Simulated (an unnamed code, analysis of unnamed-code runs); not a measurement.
# Al2O3 (R-3c): the host for defect calculations, part 3 of 3

Aim: the runs on the perfect crystal Al2O3 (R-3c) that a defect calculation needs first.

unnamed code; plane-wave PAW DFT, r2SCAN; relaxation of the host's cell and atoms (the session's first sound run).

So far: Set-up; Host cell relaxation; Primitive cell on a dense mesh; Self-consistent run; Defect free supercell relaxed from its symmetric sites.

### 6. Defect free supercell relaxed from displaced atoms

This step: plane-wave PAW DFT, r2SCAN; relaxation of the defect-free supercell from random displacements, a test of the host's stability (unnamed code).

The input, pristine.rattled/input.yaml:

```yaml
crystal:
  lattice:
    - [4.7585446013, 2.7473470398, 8.6643371708]
    - [-4.7585446013, 2.7473470398, 8.6643371708]
    - [0.0, -5.4946939797, 8.6643372025]
  atoms:
    - { symbol: Al, position: [0.4259516752, 0.4259516752, 0.4259516752] }
    - { symbol: Al, position: [0.1759516752, 0.1759516752, 0.1759516752] }
    - { symbol: Al, position: [0.3240483248, 0.3240483248, 0.3240483248] }
    - { symbol: Al, position: [0.0740483248, 0.0740483248, 0.0740483248] }
    - { symbol: O, position: [0.2781742007, 0.4718257993, 0.125] }
    - { symbol: O, position: [0.375, 0.2218257993, 0.0281742007] }
    - { symbol: O, position: [0.125, 0.2781742007, 0.4718257993] }
    - { symbol: O, position: [0.4718257993, 0.125, 0.2781742007] }
    - { symbol: O, position: [0.2218257993, 0.0281742007, 0.375] }
    - { symbol: O, position: [0.0281742007, 0.375, 0.2218257993] }
    - { symbol: Al, position: [0.4259516752, 0.4259516752, 0.9259516752] }
    - { symbol: Al, position: [0.1759516752, 0.1759516752, 0.6759516752] }
    - { symbol: Al, position: [0.3240483248, 0.3240483248, 0.8240483248] }
    - { symbol: Al, position: [0.0740483248, 0.0740483248, 0.5740483248] }
    - { symbol: O, position: [0.2781742007, 0.4718257993, 0.625] }
    - { symbol: O, position: [0.375, 0.2218257993, 0.5281742007] }
    - { symbol: O, position: [0.125, 0.2781742007, 0.9718257993] }
    - { symbol: O, position: [0.4718257993, 0.125, 0.7781742007] }
    - { symbol: O, position: [0.2218257993, 0.0281742007, 0.875] }
    - { symbol: O, position: [0.0281742007, 0.375, 0.7218257993] }
    - { symbol: Al, position: [0.4259516752, 0.9259516752, 0.4259516752] }
    - { symbol: Al, position: [0.1759516752, 0.6759516752, 0.1759516752] }
    - { symbol: Al, position: [0.3240483248, 0.8240483248, 0.3240483248] }
    - { symbol: Al, position: [0.0740483248, 0.5740483248, 0.0740483248] }
    - { symbol: O, position: [0.2781742007, 0.9718257993, 0.125] }
    - { symbol: O, position: [0.375, 0.7218257993, 0.0281742007] }
    - { symbol: O, position: [0.125, 0.7781742007, 0.4718257993] }
    - { symbol: O, position: [0.4718257993, 0.625, 0.2781742007] }
    - { symbol: O, position: [0.2218257993, 0.5281742007, 0.375] }
    - { symbol: O, position: [0.0281742007, 0.875, 0.2218257993] }
    - { symbol: Al, position: [0.4259516752, 0.9259516752, 0.9259516752] }
    - { symbol: Al, position: [0.1759516752, 0.6759516752, 0.6759516752] }
    - { symbol: Al, position: [0.3240483248, 0.8240483248, 0.8240483248] }
    - { symbol: Al, position: [0.0740483248, 0.5740483248, 0.5740483248] }
    - { symbol: O, position: [0.2781742007, 0.9718257993, 0.625] }
    - { symbol: O, position: [0.375, 0.7218257993, 0.5281742007] }
    - { symbol: O, position: [0.125, 0.7781742007, 0.9718257993] }
    - { symbol: O, position: [0.4718257993, 0.625, 0.7781742007] }
    - { symbol: O, position: [0.2218257993, 0.5281742007, 0.875] }
    - { symbol: O, position: [0.0281742007, 0.875, 0.7218257993] }
    - { symbol: Al, position: [0.9259516752, 0.4259516752, 0.4259516752] }
    - { symbol: Al, position: [0.6759516752, 0.1759516752, 0.1759516752] }
    - { symbol: Al, position: [0.8240483248, 0.3240483248, 0.3240483248] }
    - { symbol: Al, position: [0.5740483248, 0.0740483248, 0.0740483248] }
    - { symbol: O, position: [0.7781742007, 0.4718257993, 0.125] }
    - { symbol: O, position: [0.875, 0.2218257993, 0.0281742007] }
    - { symbol: O, position: [0.625, 0.2781742007, 0.4718257993] }
    - { symbol: O, position: [0.9718257993, 0.125, 0.2781742007] }
    - { symbol: O, position: [0.7218257993, 0.0281742007, 0.375] }
    - { symbol: O, position: [0.5281742007, 0.375, 0.2218257993] }
    - { symbol: Al, position: [0.9259516752, 0.4259516752, 0.9259516752] }
    - { symbol: Al, position: [0.6759516752, 0.1759516752, 0.6759516752] }
    - { symbol: Al, position: [0.8240483248, 0.3240483248, 0.8240483248] }
    - { symbol: Al, position: [0.5740483248, 0.0740483248, 0.5740483248] }
    - { symbol: O, position: [0.7781742007, 0.4718257993, 0.625] }
    - { symbol: O, position: [0.875, 0.2218257993, 0.5281742007] }
    - { symbol: O, position: [0.625, 0.2781742007, 0.9718257993] }
    - { symbol: O, position: [0.9718257993, 0.125, 0.7781742007] }
    - { symbol: O, position: [0.7218257993, 0.0281742007, 0.875] }
    - { symbol: O, position: [0.5281742007, 0.375, 0.7218257993] }
    - { symbol: Al, position: [0.9259516752, 0.9259516752, 0.4259516752] }
    - { symbol: Al, position: [0.6759516752, 0.6759516752, 0.1759516752] }
    - { symbol: Al, position: [0.8240483248, 0.8240483248, 0.3240483248] }
    - { symbol: Al, position: [0.5740483248, 0.5740483248, 0.0740483248] }
    - { symbol: O, position: [0.7781742007, 0.9718257993, 0.125] }
    - { symbol: O, position: [0.875, 0.7218257993, 0.0281742007] }
    - { symbol: O, position: [0.625, 0.7781742007, 0.4718257993] }
    - { symbol: O, position: [0.9718257993, 0.625, 0.2781742007] }
    - { symbol: O, position: [0.7218257993, 0.5281742007, 0.375] }
    - { symbol: O, position: [0.5281742007, 0.875, 0.2218257993] }
    - { symbol: Al, position: [0.9259516752, 0.9259516752, 0.9259516752] }
    - { symbol: Al, position: [0.6759516752, 0.6759516752, 0.6759516752] }
    - { symbol: Al, position: [0.8240483248, 0.8240483248, 0.8240483248] }
    - { symbol: Al, position: [0.5740483248, 0.5740483248, 0.5740483248] }
    - { symbol: O, position: [0.7781742007, 0.9718257993, 0.625] }
    - { symbol: O, position: [0.875, 0.7218257993, 0.5281742007] }
    - { symbol: O, position: [0.625, 0.7781742007, 0.9718257993] }
    - { symbol: O, position: [0.9718257993, 0.625, 0.7781742007] }
    - { symbol: O, position: [0.7218257993, 0.5281742007, 0.875] }
    - { symbol: O, position: [0.5281742007, 0.875, 0.7218257993] }
basis:
  ecutwfc: 500
  xc_grid: 2
hamiltonian:
  xc: r2scan
kpoints:
  mp_grid: { grid: [1, 1, 1] }
scf:
  occupations: { method: fermi_dirac, width: 0.01 }
  max_iter: 80
output:
  forces: true
relax:
  f_tol: 0.01
  max_steps: 120
  random_displacement: { amplitude: 0.08, seed: 8902 }
checkpoint:
  write: "../pristine.rattled.run"
  compress: false
  write_wavefunctions: false
  write_every: 100000
```

Run with:

```sh
$ dft run input.yaml --threads 4 --pin off --max-ram 14131MiB --backend cpu --events-out ev --progress --plain --runs-dir out
```

Numbers of over 12 decimals in the logs are rounded to 6 here.

What it wrote:

```text
[...]
Crystal: 80 atoms, lattice volume = 679.633 Å³
Basis set: ecut = 500 eV, 17281 PW (Γ), exchange–correlation on 150×150×150 points (8 copies of the dense FFT grid, shifted against one another)
Bands: 272, of which v1, the nominal top of the filled ones, is band 192 counted from 1 (191 counted from 0)
Symmetry: 1 space group operations
k-points: 1
[...]
SCF iter   1: F=—  HF=-44715.547418 eV  |F-HF|=—  |Δ(HF+E_count)|=         —  Δρ=8.68e-3  dr2=5.05e-1  dr2_τ=5.19e0  ethr=1.77e-3  ⟨swp⟩=7.0  Hψ=1346  notcnv=0  defer=54
[...]
SCF iter   7: F=-44719.690579 eV  HF=-44719.690579 eV  |F-HF|=2.92e-7  |Δ(HF+E_count)|=   2.48e-6  Δρ=1.01e-5  dr2=6.36e-7  dr2_τ=5.08e-8  ethr=6.51e-10  ⟨swp⟩=4.0  Hψ=761  notcnv=0
SCF 1 converged in 7 iterations: F = -44719.690579 eV  dr2 = 6.36e-7
[...]
relax step   1: F+E_penalty+E_count = -44719.69057859 eV  Δ(F+E_penalty+E_count) = +0.000e0 eV  max|allowed force component| = 3.451e0 eV/Å  Δτ_max = 0.0000 Å  (7 SCF iters, dr2 threshold 2.50e-6 eV, accepted)
[...]
relax step   2: F+E_penalty+E_count = -44722.96274309 eV  Δ(F+E_penalty+E_count) = -3.272e0 eV  max|allowed force component| = 1.513e0 eV/Å  Δτ_max = 0.0776 Å  (6 SCF iters, dr2 threshold 1.00e-4 eV, accepted)
relax step   3: F+E_penalty+E_count = -44724.63095652 eV  Δ(F+E_penalty+E_count) = -1.668e0 eV  max|allowed force component| = 1.369e-2 eV/Å  Δτ_max = 0.0807 Å  (6 SCF iters, dr2 threshold 1.00e-4 eV, accepted)
relax step   4: F+E_penalty+E_count = -44724.63095830 eV  Δ(F+E_penalty+E_count) = -1.783e-6 eV  max|allowed force component| = 1.369e-2 eV/Å  Δτ_max = 0.0000 Å  (4 SCF iters, accepted)
SCF iter   1: F=—  HF=-44724.630864 eV  |F-HF|=—  |Δ(HF+E_count)|=         —  Δρ=1.31e-4  dr2=9.98e-5  dr2_τ=1.18e-3  ethr=4.51e-7  ⟨swp⟩=2.0  Hψ=459  notcnv=0  defer=26
[...]
SCF iter   5: F=-44724.631172 eV  HF=-44724.631172 eV  |F-HF|=4.93e-8  |Δ(HF+E_count)|=   1.56e-7  Δρ=4.47e-6  dr2=9.04e-8  dr2_τ=1.76e-8  ethr=2.60e-11  ⟨swp⟩=4.0  Hψ=754  notcnv=0
SCF 5 converged in 5 iterations: F = -44724.631172 eV  dr2 = 9.04e-8
relax step   5: F+E_penalty+E_count = -44724.63117175 eV  Δ(F+E_penalty+E_count) = -2.135e-4 eV  max|allowed force component| = 4.700e-4 eV/Å  Δτ_max = 0.0015 Å  (5 SCF iters, accepted)
[...]
SCF iter   2: F=-44724.631172 eV  HF=-44724.631172 eV  |F-HF|=8.82e-9  |Δ(HF+E_count)|=   1.20e-8  Δρ=1.72e-6  dr2=1.37e-8  dr2_τ=1.18e-9  ethr=2.36e-11  ⟨swp⟩=4.0  Hψ=659  notcnv=0
SCF 6 converged in 2 iterations: F = -44724.631172 eV  dr2 = 1.37e-8
SCF converged after 2 iterations
Free energy (F): -44724.631172 eV
[...]
Internal energy: -44724.631172 eV  (E = F + TS)
E sigma→0 (E₀):  -44724.631172 eV
Fermi energy:    10.923557 eV
[...]
--- Forces (eV/Å), atoms counted from 1 ---
  atom   1  Al    -0.00006257     0.00007709     0.00001082
  atom   2  Al     0.00013686    -0.00002776     0.00016219
  atom   3  Al    -0.00015746    -0.00024323    -0.00006882
  atom   4  Al     0.00003038    -0.00011125    -0.00000727
  atom   5  O      0.00003353     0.00001923    -0.00016761
  atom   6  O      0.00002505     0.00004196    -0.00002035
  atom   7  O      0.00019126     0.00006193    -0.00003588
  atom   8  O      0.00006240     0.00016180    -0.00007036
  atom   9  O     -0.00000116     0.00004404    -0.00016672
  atom  10  O      0.00026268    -0.00013899    -0.00017472
  atom  11  Al     0.00007613     0.00007311     0.00003197
  atom  12  Al    -0.00010244     0.00006870     0.00011677
  atom  13  Al    -0.00006188     0.00009557     0.00009075
  atom  14  Al    -0.00004791     0.00015123    -0.00006966
  atom  15  O      0.00017957    -0.00004188    -0.00016480
  atom  16  O      0.00012144     0.00007892    -0.00001655
  atom  17  O      0.00010512    -0.00003991    -0.00013865
  atom  18  O     -0.00016234     0.00001129    -0.00002065
  atom  19  O      0.00000976    -0.00014752     0.00012687
  atom  20  O     -0.00005550    -0.00013260     0.00013256
  atom  21  Al    -0.00005533    -0.00014288     0.00013995
  atom  22  Al     0.00013997    -0.00009247     0.00001117
  atom  23  Al    -0.00009340    -0.00023026     0.00024031
  atom  24  Al     0.00001786    -0.00009061    -0.00006268
  atom  25  O      0.00002579    -0.00022893    -0.00004570
  atom  26  O     -0.00002570    -0.00001675     0.00005629
  atom  27  O     -0.00028747     0.00002428    -0.00009320
  atom  28  O      0.00008848    -0.00005272    -0.00016634
  atom  29  O     -0.00024213     0.00008926    -0.00000457
  atom  30  O      0.00004716    -0.00001499    -0.00002870
  atom  31  Al    -0.00019691    -0.00006670     0.00003000
  atom  32  Al    -0.00009405    -0.00008129     0.00018956
  atom  33  Al     0.00016669     0.00005997    -0.00018695
  atom  34  Al     0.00010504    -0.00004225    -0.00001717
  atom  35  O      0.00011913     0.00001440     0.00020900
  atom  36  O     -0.00015061    -0.00010971     0.00002780
  atom  37  O      0.00010638     0.00013023     0.00009473
  atom  38  O     -0.00010893    -0.00000938    -0.00008979
  atom  39  O     -0.00001456    -0.00010477    -0.00001019
  atom  40  O      0.00005249     0.00008113     0.00011260
[...]
atom  69  O     -0.00000221     0.00005491    -0.00005133
  atom  70  O      0.00005973    -0.00002098     0.00006844
  atom  71  Al     0.00004385     0.00013053    -0.00002148
  atom  72  Al     0.00015525    -0.00005497     0.00003477
  atom  73  Al    -0.00008274    -0.00009814     0.00015960
  atom  74  Al    -0.00003031    -0.00013453    -0.00009225
  atom  75  O      0.00021801    -0.00017967    -0.00017556
  atom  76  O     -0.00000622    -0.00010680    -0.00016081
  atom  77  O      0.00002042    -0.00000933     0.00002478
  atom  78  O     -0.00023162     0.00000919    -0.00001132
  atom  79  O      0.00000010    -0.00016598    -0.00007436
  atom  80  O     -0.00012284     0.00002648    -0.00002410
  max |Σ_I F_I| component: 1.82e-3 eV/Å
--- Relaxed structure (5 steps of the walk, 5 accepted, 0 SCFs on fresh bases) ---
  F+E_penalty+E_count = -44724.63117175 eV   max|allowed force component| = 4.700e-4 eV/Å
  atoms:
    - { symbol: Al, position: [0.426114, 0.425312, 0.426750] }
    - { symbol: Al, position: [0.176113, 0.175317, 0.176752] }
    - { symbol: Al, position: [0.324180, 0.323375, 0.324813] }
    - { symbol: Al, position: [0.074183, 0.073379, 0.074811] }
    - { symbol: O, position: [0.278451, 0.471041, 0.125784] }
    - { symbol: O, position: [0.375145, 0.221042, 0.029090] }
    - { symbol: O, position: [0.125145, 0.277650, 0.472479] }
    - { symbol: O, position: [0.471840, 0.124343, 0.279091] }
    - { symbol: O, position: [0.221842, 0.027650, 0.375783] }
    - { symbol: O, position: [0.028451, 0.374349, 0.222478] }
    - { symbol: Al, position: [0.426114, 0.425313, 0.926751] }
    - { symbol: Al, position: [0.176116, 0.175312, 0.676750] }
    - { symbol: Al, position: [0.324179, 0.323375, 0.824815] }
    - { symbol: Al, position: [0.074178, 0.073376, 0.574818] }
    - { symbol: O, position: [0.278453, 0.471040, 0.625783] }
    - { symbol: O, position: [0.375147, 0.221039, 0.529090] }
    - { symbol: O, position: [0.125146, 0.277651, 0.972477] }
    - { symbol: O, position: [0.471844, 0.124343, 0.779088] }
    - { symbol: O, position: [0.221844, 0.027650, 0.875780] }
    - { symbol: O, position: [0.028454, 0.374344, 0.722476] }
    - { symbol: Al, position: [0.426113, 0.925311, 0.426749] }
    - { symbol: Al, position: [0.176114, 0.675314, 0.176753] }
    - { symbol: Al, position: [0.324179, 0.823377, 0.324809] }
    - { symbol: Al, position: [0.074180, 0.573380, 0.074814] }
    - { symbol: O, position: [0.278453, 0.971042, 0.125778] }
    - { symbol: O, position: [0.375147, 0.721040, 0.029088] }
    - { symbol: O, position: [0.125149, 0.777648, 0.472476] }
    - { symbol: O, position: [0.471842, 0.624345, 0.279086] }
    - { symbol: O, position: [0.221844, 0.527648, 0.375784] }
    - { symbol: O, position: [0.028453, 0.874347, 0.222477] }
    - { symbol: Al, position: [0.426118, 0.925311, 0.926747] }
    - { symbol: Al, position: [0.176119, 0.675312, 0.676749] }
    - { symbol: Al, position: [0.324176, 0.823377, 0.824816] }
    - { symbol: Al, position: [0.074179, 0.573378, 0.574815] }
    - { symbol: O, position: [0.278449, 0.971037, 0.625784] }
    - { symbol: O, position: [0.375151, 0.721039, 0.529086] }
    - { symbol: O, position: [0.125143, 0.777650, 0.972480] }
    - { symbol: O, position: [0.471842, 0.624345, 0.779089] }
    - { symbol: O, position: [0.221844, 0.527651, 0.875782] }
    - { symbol: O, position: [0.028452, 0.874343, 0.722478] }
    - { symbol: Al, position: [0.926113, 0.425313, 0.426750] }
    - { symbol: Al, position: [0.676118, 0.175311, 0.176753] }
    - { symbol: Al, position: [0.824176, 0.323379, 0.324814] }
    - { symbol: Al, position: [0.574176, 0.073379, 0.074816] }
    - { symbol: O, position: [0.778451, 0.471037, 0.125783] }
    - { symbol: O, position: [0.875149, 0.221039, 0.029087] }
    - { symbol: O, position: [0.625145, 0.277651, 0.472477] }
    - { symbol: O, position: [0.971843, 0.124348, 0.279086] }
    - { symbol: O, position: [0.721843, 0.027651, 0.375782] }
    - { symbol: O, position: [0.528452, 0.374344, 0.222477] }
    - { symbol: Al, position: [0.926114, 0.425311, 0.926749] }
    - { symbol: Al, position: [0.676115, 0.175314, 0.676753] }
    - { symbol: Al, position: [0.824179, 0.323375, 0.824814] }
    - { symbol: Al, position: [0.574181, 0.073378, 0.574814] }
    - { symbol: O, position: [0.778451, 0.471040, 0.625783] }
    - { symbol: O, position: [0.875146, 0.221042, 0.529088] }
    - { symbol: O, position: [0.625147, 0.277647, 0.972480] }
    - { symbol: O, position: [0.971841, 0.124342, 0.779089] }
    - { symbol: O, position: [0.721842, 0.027649, 0.875784] }
    - { symbol: O, position: [0.528454, 0.374345, 0.722480] }
    - { symbol: Al, position: [0.926116, 0.925316, 0.426745] }
    - { symbol: Al, position: [0.676114, 0.675314, 0.176748] }
    - { symbol: Al, position: [0.824177, 0.823377, 0.324816] }
    - { symbol: Al, position: [0.574180, 0.573377, 0.074814] }
    - { symbol: O, position: [0.778449, 0.971038, 0.125786] }
    - { symbol: O, position: [0.875147, 0.721039, 0.029089] }
    - { symbol: O, position: [0.625146, 0.777650, 0.472478] }
    - { symbol: O, position: [0.971841, 0.624346, 0.279089] }
    - { symbol: O, position: [0.721841, 0.527651, 0.375782] }
    - { symbol: O, position: [0.528451, 0.874346, 0.222476] }
    - { symbol: Al, position: [0.926110, 0.925311, 0.926753] }
    - { symbol: Al, position: [0.676116, 0.675315, 0.676751] }
    - { symbol: Al, position: [0.824181, 0.823374, 0.824811] }
    - { symbol: Al, position: [0.574181, 0.573378, 0.574815] }
    - { symbol: O, position: [0.778453, 0.971043, 0.625779] }
    - { symbol: O, position: [0.875148, 0.721043, 0.529088] }
    - { symbol: O, position: [0.625148, 0.777648, 0.972475] }
    - { symbol: O, position: [0.971844, 0.624342, 0.779087] }
    - { symbol: O, position: [0.721845, 0.527650, 0.875781] }
    - { symbol: O, position: [0.528454, 0.874345, 0.722478] }
```

Wall time 40 s (4 threads of Arm Neoverse V1, shared host); peak memory 1.2 GiB; 2.6 min of CPU time.

Relaxation path:

| step | energy less that of the first step (eV) | largest force component (eV/Å) |
| --- | --- | --- |
| 1 | 0.0000 | 3.4505 |
| 2 | -3.2722 | 1.5128 |
| 3 | -4.9404 | 0.0137 |
| 4 | -4.9404 | 0.0137 |
| 5 | -4.9406 | 0.0005 |

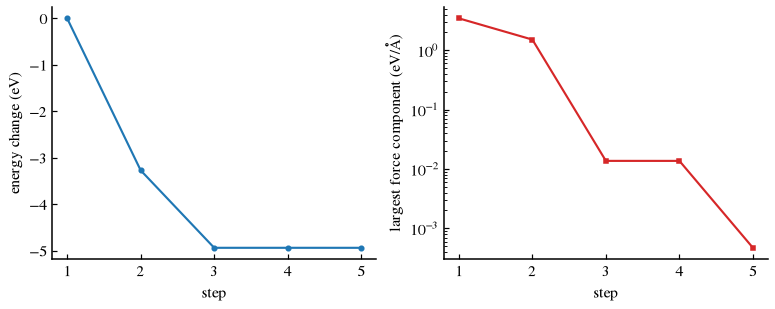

Energy and largest force along the relaxation.

The relaxation ends 62 meV an atom lower than the displaced start, with a largest force component of 4.7e-4 eV/Å.

### 7. Results

```json
{
  "primitive cell vectors, lengths": "5.130, 5.130, 5.130 Å",
  "supercell relaxed in its symmetry less the displaced and relaxed one": "0.000 eV",
  "energy an atom at the zone centre alone less that on the dense mesh": "0.005 eV"
}
```

What this shows: Step 2: The cell shrank by 0.8 % in volume. Step 6: The energy fell by 4.941 eV from the randomly displaced start; the atoms end within 0.005 Å of the sites as typed, once the mean shift is taken out. The displaced cell ends within 0.01 eV of the symmetric one relaxed in its symmetry, so no lower structure shows in this supercell. All at zero temperature.

[Logs are printed without paths, hosts, clocks, repeated set-up lines and the standing remarks that a program may print on its own settings, such as how far it seeks lower states.]

[Hosts, paths, dates, database ids (printed as entryN), source tags and the programs' standing remarks are cut or masked in the printed files.]

[Runs of the host that timed out are not shown.]

[For some hosts the program warned that the k-mesh of the response run may be too coarse for force constants and the static dielectric constant; such warnings are not always shown.]
